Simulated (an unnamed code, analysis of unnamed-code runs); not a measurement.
**The vacancy V_Br in LiBr (Fm-3m) at charge 0**

Wanted: the geometry of V_Br at charge 0 in LiBr (Fm-3m), and the states that it brings. We take a cell of 64 host atoms with 1 Br taken out.

Calculated with the unnamed code; plane-wave PAW DFT, PBE; relaxation and single points of a defect supercell.

**1. Set-up**

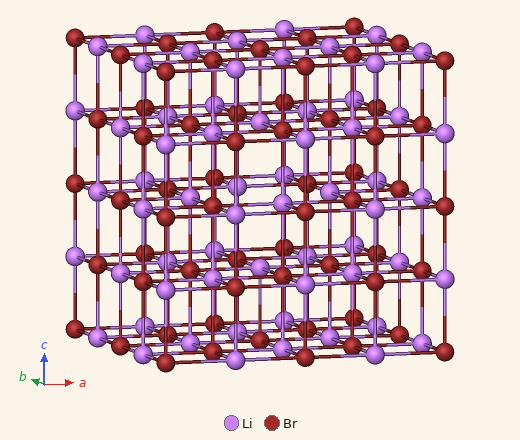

Start, viewed slightly off an axis; lithium purple, bromine red. Some periodic images of atoms are drawn too.

The cell holds 63 atoms: 32 Li and 31 Br. Its edges and angles: a = 11.018 Å, b = 11.018 Å, c = 11.018 Å, α = 90.0°, β = 90.0°, γ = 90.0°. It derives from LiBr (space group Fm-3m). Nearest the centre at fractional (0.250, 0.500, 0.500): Li28 at 2.75 Å, Li27 at 2.75 Å, Li12 at 2.75 Å, Li19 at 2.75 Å, Li25 at 2.75 Å, Li56 at 2.75 Å, Br24 at 3.90 Å, Br16 at 3.90 Å.

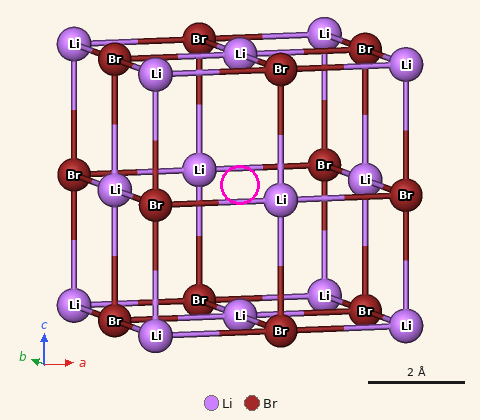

The atoms within 5 Å of the centre. A ring marks the centre wherever it is empty.

Coordinates:

```xyz
63
Lattice="11.0178 0.0000 0.0000 0.0000 11.0178 0.0000 0.0000 0.0000 11.0178" Properties=species:S:1:pos:R:3 pbc="T T T"
Li    0.0000    0.0000    0.0000
Li    0.0000    2.7544    2.7544
Li    2.7544    0.0000    2.7544
Li    2.7544    2.7544    0.0000
Br    0.0000    0.0000    2.7544
Br    0.0000    2.7544    0.0000
Br    2.7544    0.0000    0.0000
Br    2.7544    2.7544    2.7544
Li    0.0000    0.0000    5.5089
Li    0.0000    2.7544    8.2633
Li    2.7544    0.0000    8.2633
Li    2.7544    2.7544    5.5089
Br    0.0000    0.0000    8.2633
Br    0.0000    2.7544    5.5089
Br    2.7544    0.0000    5.5089
Br    2.7544    2.7544    8.2633
Li    0.0000    5.5089    0.0000
Li    0.0000    8.2633    2.7544
Li    2.7544    5.5089    2.7544
Li    2.7544    8.2633    0.0000
Br    0.0000    5.5089    2.7544
Br    0.0000    8.2633    0.0000
Br    2.7544    5.5089    0.0000
Br    2.7544    8.2633    2.7544
Li    0.0000    5.5089    5.5089
Li    0.0000    8.2633    8.2633
Li    2.7544    5.5089    8.2633
Li    2.7544    8.2633    5.5089
Br    0.0000    5.5089    8.2633
Br    0.0000    8.2633    5.5089
Br    2.7544    8.2633    8.2633
Li    5.5089    0.0000    0.0000
Li    5.5089    2.7544    2.7544
Li    8.2633    0.0000    2.7544
Li    8.2633    2.7544    0.0000
Br    5.5089    0.0000    2.7544
Br    5.5089    2.7544    0.0000
Br    8.2633    0.0000    0.0000
Br    8.2633    2.7544    2.7544
Li    5.5089    0.0000    5.5089
Li    5.5089    2.7544    8.2633
Li    8.2633    0.0000    8.2633
Li    8.2633    2.7544    5.5089
Br    5.5089    0.0000    8.2633
Br    5.5089    2.7544    5.5089
Br    8.2633    0.0000    5.5089
Br    8.2633    2.7544    8.2633
Li    5.5089    5.5089    0.0000
Li    5.5089    8.2633    2.7544
Li    8.2633    5.5089    2.7544
Li    8.2633    8.2633    0.0000
Br    5.5089    5.5089    2.7544
Br    5.5089    8.2633    0.0000
Br    8.2633    5.5089    0.0000
Br    8.2633    8.2633    2.7544
Li    5.5089    5.5089    5.5089
Li    5.5089    8.2633    8.2633
Li    8.2633    5.5089    8.2633
Li    8.2633    8.2633    5.5089
Br    5.5089    5.5089    8.2633
Br    5.5089    8.2633    5.5089
Br    8.2633    5.5089    5.5089
Br    8.2633    8.2633    8.2633
```

The host's dielectric constants go in as inputs: 3.56 for the electrons alone, 12.63 with the ions, from a response run on this crystal (DFPT, PBEsol) at that run's own cell.

The cell's shortest repeat is 11.0 Å.

The total moment is held at 1 μB.

**2. Relaxation, PBE**

Each atom starts 0.05 Å or so off its site in a random direction: a symmetric start keeps its symmetry, and would miss off-centre moves and Jahn–Teller distortions. Forces are taken at the zone centre alone. The electron count is odd, so at least one spin is unpaired; this run locks the moment at 1 μB.

Contents of q0_M1.relax_smeared/input.yaml:

```yaml
crystal:
  lattice:
    - [5.50888044, 0.0, 0.0]
    - [0.0, 5.50888044, 0.0]
    - [0.0, 0.0, 5.50888044]
  atoms:
    - { symbol: Li, position: [0.0, 0.0, 0.0] }
    - { symbol: Li, position: [0.0, 0.5, 0.5] }
    - { symbol: Li, position: [0.5, 0.0, 0.5] }
    - { symbol: Li, position: [0.5, 0.5, 0.0] }
    - { symbol: Br, position: [0.0, 0.0, 0.5] }
    - { symbol: Br, position: [0.0, 0.5, 0.0] }
    - { symbol: Br, position: [0.5, 0.0, 0.0] }
    - { symbol: Br, position: [0.5, 0.5, 0.5] }
  supercell: [2, 2, 2]
  defects: [{ vacancy: 30 }]
basis:
  ecutwfc: 420
  xc_grid: 2
hamiltonian:
  xc: pbe
kpoints:
  mp_grid: { grid: [1, 1, 1] }
magnetization:
  spin_polarized: true
  initial_magnetization: 1
  spin_locking: { lock_magnetization: hard }
scf:
  occupations: { method: fermi_dirac, width: 0.01 }
  max_iter: 80
output:
  forces: true
  charged_corrections: { epsilon: 3.56, static_epsilon: 12.63 }
relax:
  f_tol: 0.01
  max_steps: 80
  random_displacement: { amplitude: 0.05, seed: 7 }
checkpoint:
  write: "../q0_M1.relax_smeared.run"
  compress: false
  write_wavefunctions: true
  write_every: 100000
```

Launch:

```sh
> dft run input.yaml --threads 4 --pin off --max-ram 7536MiB --backend cpu --events-out ev --progress --plain --runs-dir out
```

Numbers of over 12 decimals in the logs are rounded to 6 here.

The program printed:

```text
[... repeated set-up lines and file paths are left out, and long positions are rounded to six places ...]
Engine: dft, x86_64-unknown-linux-gnu
Pseudopotentials: kind: paw
Pseudopotential: Li, paw, valence charge 3, recommended cutoff 420 eV (normal), Li.paw
Pseudopotential: Br, paw, valence charge 7, recommended cutoff 420 eV (normal), Br.paw
Functional definition: PBE
  parameter kappa = 0.804
  parameter beta = 0.066725
  exchange = pbe_x(kappa = kappa, mu = beta*pi^2/3)
  correlation = pbe_c(beta = beta)
Crystal: 63 atoms, lattice volume = 1337.458 Å³
Basis set: ecut = 420 eV, 26001 PW (Γ), exchange–correlation on 150×150×150 points (8 copies of the dense FFT grid, shifted against one another)
Bands: 220, of which v1, the nominal top of the filled ones, is band 157 counted from 1 (156 counted from 0)
Symmetry: 1 space group operations
k-points: 1
Non-local potential: Li, projectors of the file, l = 0: 3, l = 1: 2, l = 2: 1
Non-local potential: Br, projectors of the file, l = 0: 2, l = 1: 2, l = 2: 2
PAW form: soft (Blöchl's): semilocal exchange-correlation on the pseudo side does not see the compensation charge
PAW one-centre angular grid: Li, 110 points (default); XC on 64 Gauss nodes
PAW one-centre angular grid: Br, 110 points (default); XC on 64 Gauss nodes
Initial density: superposition of atomic densities (chi_scale 0.1, normalization cell, long waves kept (reshape's long-wave potential 0.17 eV rms))
Starting moments: Σ|m| = 1 μB on 63 of 63 sites
Initial wavefunctions: pseudopotential atomic-orbital guess
Functional: x = pbe(κ = 0.804, μ = 0.219515), c = pbe(β = 0.066725)
iter 1 solved again at ethr=1.82e-3 eV; its pass at ethr=3.10e-3 eV (dr2=5.70e0 eV) is discarded
SCF iter   1: F=—  HF=-92923.978272 eV  |F-HF|=—  |Δ(HF+E_count)|=         —  Δρ=1.23e-2 (↑1.04e-2 ↓1.23e-2)  dr2=5.73e0  dr2_m=3.71e-2  M=1.000 μB ∫|m|=1.004 μB  β_m=0.30  ethr=1.82e-3  ⟨swp⟩=25.5  Hψ=6139  notcnv=0  defer=3
preconditioner: auto → Resta (q_TF=auto, 2.142 Å⁻¹)  ε∞=3.7  [insulator: Δε(μ)=1.577 eV  Ē_g=8.451 eV  σ=0.010 eV  W_gap=1.00  n_scr=250 (ndim 8)  ℏωp=13.9 eV  f_vac=0.000  D(μ)=0.00/eV (n_scr^D=0)  ε∞_Penn≈3.7]
spin=Collinear: Resta preconditioning applied to the charge; magnetization (m = ρ↑ − ρ↓) channel mixes plain (no charge-response kernel on spin).
SCF iter   2: F=—  HF=-92923.501290 eV  |F-HF|=—  |Δ(HF+E_count)|=   4.77e-1  Δρ=8.96e-3 (↑7.64e-3 ↓8.96e-3)  dr2=3.13e0  dr2_m=2.02e-2  M=1.000 μB ∫|m|=1.009 μB  β_m=0.65  ethr=1.82e-3  ⟨swp⟩=2.0  Hψ=510  notcnv=0  defer=97
SCF iter   3: F=—  HF=-92922.998331 eV  |F-HF|=—  |Δ(HF+E_count)|=   5.03e-1  Δρ=9.10e-4 (↑9.03e-4 ↓9.10e-4)  dr2=6.59e-2  dr2_m=4.24e-5  M=1.000 μB ∫|m|=1.031 μB  β_m=0.82  ethr=1.00e-3  ⟨swp⟩=3.0  Hψ=521  notcnv=0  defer=115
SCF iter   4: F=—  HF=-92923.039301 eV  |F-HF|=—  |Δ(HF+E_count)|=   4.10e-2  Δρ=1.90e-4 (↑1.77e-4 ↓1.90e-4)  dr2=1.89e-3  dr2_m=6.12e-6  M=1.000 μB ∫|m|=1.030 μB  β_m=0.91  ethr=2.10e-5  ⟨swp⟩=3.5  Hψ=621  notcnv=0  defer=118
SCF iter   5: F=—  HF=-92923.040914 eV  |F-HF|=—  |Δ(HF+E_count)|=   1.61e-3  Δρ=3.77e-5 (↑3.63e-5 ↓3.77e-5)  dr2=9.62e-5  dr2_m=1.57e-7  M=1.000 μB ∫|m|=1.031 μB  β_m=0.96  ethr=6.05e-7  ⟨swp⟩=2.5  Hψ=643  notcnv=0  defer=118
SCF iter   6: F=—  HF=-92923.040966 eV  |F-HF|=—  |Δ(HF+E_count)|=   5.18e-5  Δρ=7.14e-6 (↑7.14e-6 ↓6.89e-6)  dr2=3.03e-6  dr2_m=2.80e-8  M=1.000 μB ∫|m|=1.031 μB  β_m=0.98  ethr=3.07e-8  ⟨swp⟩=2.5  Hψ=686  notcnv=0  defer=118
SCF iter   7: F=-92923.040966 eV  HF=-92923.040966 eV  |F-HF|=1.15e-8  |Δ(HF+E_count)|=   3.73e-7  Δρ=1.53e-6 (↑1.51e-6 ↓1.53e-6)  dr2=2.46e-7  dr2_m=2.47e-10  M=1.000 μB ∫|m|=1.031 μB  ethr=7.99e-10  ⟨swp⟩=4.0  Hψ=1166  notcnv=0
SCF 1 converged in 7 iterations: F = -92923.040966 eV  dr2 = 2.46e-7
  greatest PAW one-centre occupation: 1.000 electrons in one spin orbital (limit 2), on the Li atom at site 42 (counted from 0), in its partial waves of l = 0
relax step   1: F+E_penalty+E_count = -92923.04096615 eV  Δ(F+E_penalty+E_count) = +0.000e0 eV  max|allowed force component| = 2.064e-1 eV/Å  Δτ_max = 0.0000 Å  (7 SCF iters, dr2 threshold 2.50e-6 eV, accepted)
[... the SCF cycles and remarks between the steps are left out from here to the last step ...]
relax step   2: F+E_penalty+E_count = -92922.86114714 eV  Δ(F+E_penalty+E_count) = +1.798e-1 eV  max|allowed force component| = 3.492e-1 eV/Å  Δτ_max = 0.1843 Å  (6 SCF iters, dr2 threshold 2.66e-6 eV, rejected (line search))
SCF iter   1: F=—  HF=-92923.136779 eV  |F-HF|=—  |Δ(HF+E_count)|=         —  Δρ=2.45e-3 (↑2.10e-3 ↓2.45e-3)  dr2=1.90e-1  dr2_m=7.90e-4  M=1.000 μB ∫|m|=1.043 μB  β_m=0.30  ethr=4.14e-4  ⟨swp⟩=6.5  Hψ=1461  notcnv=0  defer=73
SCF iter   2: F=—  HF=-92923.147666 eV  |F-HF|=—  |Δ(HF+E_count)|=   1.09e-2  Δρ=1.76e-3 (↑1.49e-3 ↓1.76e-3)  dr2=9.01e-2  dr2_m=4.30e-4  M=1.000 μB ∫|m|=1.039 μB  β_m=0.64  ethr=6.07e-5  ⟨swp⟩=2.0  Hψ=515  notcnv=0  defer=117
SCF iter   3: F=—  HF=-92923.169809 eV  |F-HF|=—  |Δ(HF+E_count)|=   2.21e-2  Δρ=1.93e-4 (↑1.72e-4 ↓1.93e-4)  dr2=1.51e-3  dr2_m=4.20e-6  M=1.000 μB ∫|m|=1.033 μB  β_m=0.75  ethr=2.88e-5  ⟨swp⟩=2.5  Hψ=522  notcnv=0  defer=117
SCF iter   4: F=—  HF=-92923.170002 eV  |F-HF|=—  |Δ(HF+E_count)|=   1.93e-4  Δρ=3.71e-5 (↑3.44e-5 ↓3.71e-5)  dr2=6.42e-5  dr2_m=4.24e-7  M=1.000 μB ∫|m|=1.032 μB  β_m=0.83  ethr=4.82e-7  ⟨swp⟩=2.5  Hψ=546  notcnv=0  defer=117
SCF iter   5: F=—  HF=-92923.169016 eV  |F-HF|=—  |Δ(HF+E_count)|=   9.86e-4  Δρ=1.10e-5 (↑1.00e-5 ↓1.10e-5)  dr2=5.71e-6  dr2_m=5.01e-8  M=1.000 μB ∫|m|=1.032 μB  β_m=0.92  ethr=2.05e-8  ⟨swp⟩=2.0  Hψ=617  notcnv=0  defer=117
SCF iter   6: F=—  HF=-92923.169019 eV  |F-HF|=—  |Δ(HF+E_count)|=   3.58e-6  Δρ=1.58e-6 (↑1.57e-6 ↓1.58e-6)  dr2=2.33e-7  dr2_m=8.84e-10  M=1.000 μB ∫|m|=1.032 μB  β_m=0.96  ethr=1.82e-9  ⟨swp⟩=2.0  Hψ=511  notcnv=0  defer=117
SCF iter   7: F=-92923.169019 eV  HF=-92923.169019 eV  |F-HF|=4.98e-9  |Δ(HF+E_count)|=   6.84e-8  Δρ=3.81e-7 (↑3.42e-7 ↓3.81e-7)  dr2=1.16e-8  dr2_m=1.82e-10  M=1.000 μB ∫|m|=1.033 μB  ethr=3.19e-11  ⟨swp⟩=4.0  Hψ=1146  notcnv=0
SCF 3 converged in 7 iterations: F = -92923.169019 eV  dr2 = 1.16e-8
relax step   3: F+E_penalty+E_count = -92923.16901915 eV  Δ(F+E_penalty+E_count) = -1.281e-1 eV  max|allowed force component| = 6.742e-3 eV/Å  Δτ_max = 0.0732 Å  (7 SCF iters, accepted)
NSCF: frozen V_eff on 1 k-points
the band table was solved once a step of the walk had ended and its energy, with any forces and stress, was formed, with the checks that follow a solve (2350 applications of the Hamiltonian). They found nothing against the state; [...]
SCF converged after 7 iterations
Stability checked in part: among states of this total moment the steps that led to this state did not find it unstable. No probe was made; neither looks for a lower state of another moment (fixed_total_moment; see scf.lower_state_search)
Magnetization: 1.0000 μB (157.0000 up, 156.0000 down)
Absolute magnetization: 1.0339 μB (∫|ρ↑−ρ↓|, with the PAW one-centre terms)
Spin contamination: 0.0010 ħ² per cell (⟨S²⟩ above its minimum at these occupations)
Per-site moments (μB) at R_I (Å): [(0.000485396, 1.133349), (0.00016886, 1.133035), (0.00242892, 1.132997), [... 60 left out ...]
Free energy (F): -92923.169019 eV
Harris-Foulkes:  -92923.169019 eV  (|F-HF|=4.98e-9)
Internal energy: -92923.169019 eV  (E = F + TS)
E sigma→0 (E₀):  -92923.169019 eV
Fermi energy:    5.763448 (↑ 6.136333, ↓ 3.986958) eV
--- Per-component energies (eV) ---
  E_band       = -3314.456665
  E_kinetic    = 4844.656010
  E_local      = -10185.083027  (includes V_loc(G=0)·N_el)
  E_nonlocal   = 1117.088884
  E_hartree    = 2677.761841
  E_xc         = -8563.543061
  E_vxc        = -3679.551123  (∫ρ·V_xc dr)
  E_paw        = -70317.238695  (= ΣΔE_a)
  E_vpaw       = -767.092855  (= ΣTr[D̂ρ^β])
  E_aug_tail   = 0.000020  (compensation charges beyond the density's cutoff)
  E_ewald      = -12496.810991
  E_smearing   = -0.000000  (= −TS)
  E_closure    = -0.000000  (closes the sum)
  Σ components = -92923.169019   (vs F -92923.169019, Δ=0.00e0)
--- Forces (eV/Å), atoms counted from 1 ---
  atom   1  Li    -0.00000008     0.00362705     0.00216250
  atom   2  Li    -0.00160155     0.00011903     0.00402961
  [... 5 atoms left out ...]
  atom   8  Br    -0.00163163     0.00042428    -0.00544032
  [... 3 atoms left out ...]
  atom  12  Li     0.00050243     0.00387642     0.00098910
  [... 1 atom left out ...]
  atom  14  Br    -0.00206981    -0.00270191    -0.00280763
  [... 4 atoms left out ...]
  atom  19  Li    -0.00408427    -0.00297786     0.00308874
  [... 4 atoms left out ...]
  atom  24  Br     0.00085823     0.00243705     0.00120113
  atom  25  Li    -0.00054600     0.00036740    -0.00127825
  [... 1 atom left out ...]
  atom  27  Li    -0.00159582     0.00140763    -0.00345680
  atom  28  Li    -0.00254845     0.00164547     0.00093323
  [... 2 atoms left out ...]
  atom  31  Br     0.00384485     0.00130782     0.00617971
  [... 24 atoms left out ...]
  atom  56  Li     0.00058238     0.00180283     0.00132359
  [... 7 atoms left out ...]
  max |Σ_I F_I| component: 5.56e-5 eV/Å
--- Band table (eV) ---
  k-point 0 ↑: bands = ["-42.6053", "-42.6048", "-42.6045", "-42.6044", [... 212 left out ...] "10.3873", "10.3876", "10.4208", "10.4213"]
  k-point 0 ↓: bands = ["-42.6038", "-42.6033", "-42.6031", "-42.6030", [... 212 left out ...] "10.3973", "10.3975", "10.4260", "10.4265"]
--- Relaxed structure (3 steps of the walk, 2 accepted, 0 SCFs on fresh bases) ---
  F+E_penalty+E_count = -92923.16901915 eV   max|allowed force component| = 6.742e-3 eV/Å
  atoms:
    - { symbol: Li, position: [0.000996, -0.001067, -0.000353] }
    - { symbol: Li, position: [0.001280, 0.249837, 0.249955] }
    [... 5 atoms left out ...]
    - { symbol: Br, position: [0.250566, 0.251517, 0.252257] }
    [... 3 atoms left out ...]
    - { symbol: Li, position: [0.250273, 0.249140, 0.499746] }
    [... 1 atom left out ...]
    - { symbol: Br, position: [0.002356, 0.251563, 0.499907] }
    [... 4 atoms left out ...]
    - { symbol: Li, position: [0.251014, 0.499733, 0.250403] }
    [... 4 atoms left out ...]
    - { symbol: Br, position: [0.250333, 0.747373, 0.251762] }
    - { symbol: Li, position: [0.001544, 0.499345, 0.500200] }
    [... 1 atom left out ...]
    - { symbol: Li, position: [0.250345, 0.499414, 0.749571] }
    - { symbol: Li, position: [0.250629, 0.747792, 0.499607] }
    [... 2 atoms left out ...]
    - { symbol: Br, position: [0.250120, 0.747455, 0.747507] }
    [... 24 atoms left out ...]
    - { symbol: Li, position: [0.499645, 0.499112, 0.499722] }
    [... 7 atoms left out ...]
```

Wall time 19 s (4 threads of Intel Xeon 6975P-C (Granite Rapids), shared host); peak memory 2 GiB.

Relaxation path:

```tsv
step	energy less that of the first step (eV)	largest force component (eV/Å)
1	0.0000	0.2064
2	0.1798	0.3492
3	-0.1281	0.0067
```

Relaxation step 2 was tried and not accepted.

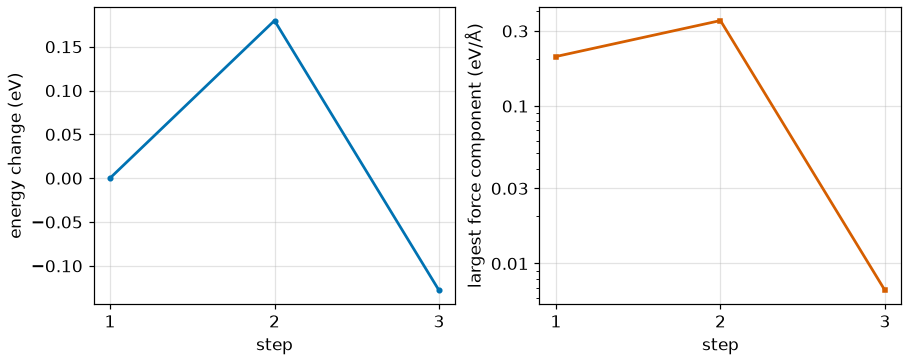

Energy and largest force along the relaxation.

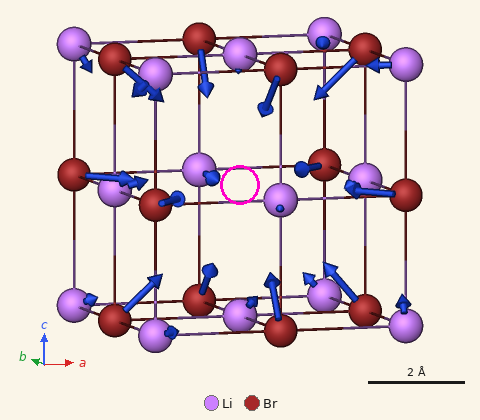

Displacements in the relaxation from the typed sites near the centre, exaggerated, the mean shift taken out; the longest in the cell stands for 0.04 Å. A ring marks the centre wherever it is empty.

The atoms that moved most (Å, from the sites as typed, ahead of the random displacement, the mean shift of all atoms taken out):

```tsv
atom	dx	dy	dz	length
Br16	-0.001	0.026	-0.027	0.037
Br60	-0.025	0.003	-0.024	0.035
Br8	0.002	0.023	0.026	0.035
Br45	-0.023	0.026	0.000	0.035
Br31	-0.003	-0.022	-0.026	0.034
Br61	-0.023	-0.025	0.001	0.034
Br29	0.025	0.000	-0.022	0.033
Br30	0.023	-0.023	-0.001	0.033
```

The largest force component ends at 0.0067 eV/Å, within the tolerance of 0.01 eV/Å. The energy fell by 0.13 eV, counted from the randomly displaced start.

The atoms nearest to the centre after the run:

```tsv
atom	distance (Å)
Li28	2.730
Li25	2.737
Li27	2.750
Li19	2.750
Li56	2.751
Li12	2.764
Br30	3.855
Br31	3.856
Br29	3.858
Br61	3.861
Br21	3.861
Br24	3.861
Br16	3.862
Br60	3.862
Br14	3.865
Br8	3.866
```

(Continued in part 2 of 2.)

[Logs are printed without paths, hosts, clocks, repeated set-up lines and the standing remarks that a program may print on its own settings, such as how far it seeks lower states.]

[Hosts, paths, dates, database ids (printed as entryN), source tags and the programs' standing remarks are cut or masked in the printed files.]

[A defect's name tells the site on which it was built; relaxed atoms can leave that site.]

[For some hosts the program warned that the k-mesh of the response run may be too coarse for force constants and the static dielectric constant; such warnings are not shown here.]
